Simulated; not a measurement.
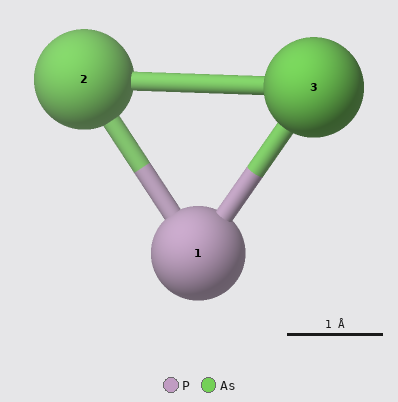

Figure 1. The structure as given in the input (ball-and-stick view, seen at a tilt; atoms are numbered from 1 in the order of the input). Bond lengths as drawn: As–As 2.46 Å and As–P 2.19 Å.

**Single-point calculation, with input and output: As$_{2}$P (charge +1)**

System: As$_{2}$P, charge +1, multiplicity 3.
Method: UKS PBE-D4/def2-TZVP.

The geometry comes from this level: PBE0-D4/def2-TZVP.

Input
```yaml
crystal:
  periodic: [false, false, false]
  atoms:
    - {symbol: P, position_ang: [0.816623, -0.709563, 0.537190]}
    - {symbol: As, position_ang: [-0.085289, 1.284250, 0.471687]}
    - {symbol: As, position_ang: [-0.731334, -0.574688, -1.008877]}
basis:
  gaussian: {orbitals: def2-TZVP, initial_orbitals: start.molden}
total_charge: 1
magnetization: {spin_polarized: true, initial_magnetization: 2}
hamiltonian: {xc: pbe, dispersion: d4}
scf: {omitted_lower_state_checks: [starts]}
output: {orbitals: {seedname: orbitals}}
```

Hardware: 4 threads of Arm Neoverse V2, 23 GiB of memory available, shared host.

Run as:
```bash
dft run in.yaml --threads 4 --pin off --events-out ev --progress --plain --max-ram 3916MiB
```

Output
```
Functional definition: PBE
  name "PBE"
  cite "Perdew, Burke & Ernzerhof, Phys. Rev. Lett. 77, 3865 (1996) doi:10.1103/PhysRevLett.77.3865"
  parent pbe
  parameter kappa = 0.804
  parameter beta = 0.06672455060314922
  exchange = pbe_x(kappa = kappa, mu = beta*pi^2/3)
  correlation = pbe_c(beta = beta)
these checks for a lower state are left out or cut short: starts
1016 factors; their error is unknown
mean field evaluation 1: about -130940.4499 eV, gradient 9.0e0 eV
mean field evaluation 2: about -130940.5724 eV, gradient 2.4e-1 eV
mean field evaluation 4: about -130940.5730 eV, gradient 7.0e-2 eV
mean field evaluation 8: about -130940.5730 eV, gradient 2.1e-5 eV
mean field -130940.57300006 eV, -4811.9773030442 hartree, gradient 2.1e-5 eV, S^2 2.032534; 0 other end points of the search recorded, 0 dependent functions left out
reference -130940.57302834 eV, -4811.9773040832 hartree; 41, 39 occupied and 92, 94 virtual orbitals, 1016 factors
Total energy: -130940.70723410 eV, -4811.9822360541 hartree
Checks for a lower state left out: starts
```

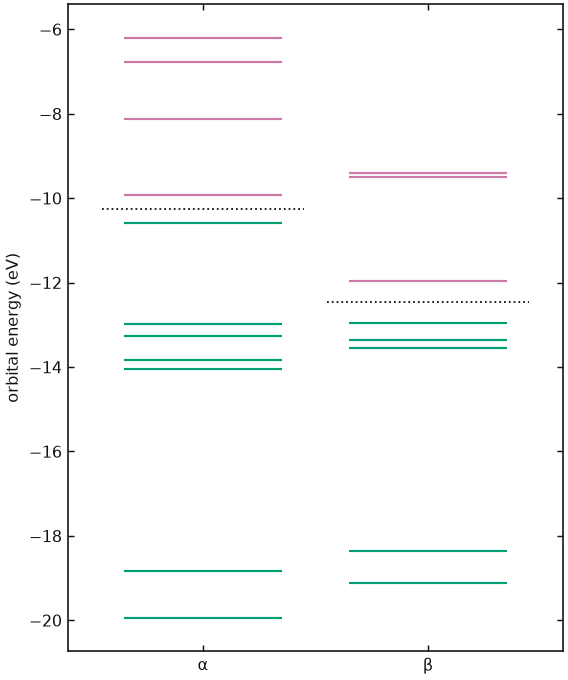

Figure 2. Orbital energies near the frontier for α and β spins; the dotted line parts filled from empty levels, and levels within 0.02 eV of each other stand side by side. α: highest filled −10.60 eV, lowest empty −9.92 eV, 0.68 eV apart; β: highest filled −12.96 eV, lowest empty −11.96 eV, 1.00 eV apart.

Key numbers

| quantity | value |
| --- | --- |
| outcome | converged |
| total energy | −130940.7072 eV |
| mean-field energy | −130940.5730 eV |
| dispersion energy | −0.1342 eV |
| ⟨S²⟩ | 2.033 |
| SCF solution under orbital rotations | stable |
| HOMO (either spin) | −10.60 eV |
| LUMO (either spin) | −11.96 eV |
| wall time | 1.5 s (CPU time 5.5 s) |
| peak memory | 0.2 GiB |
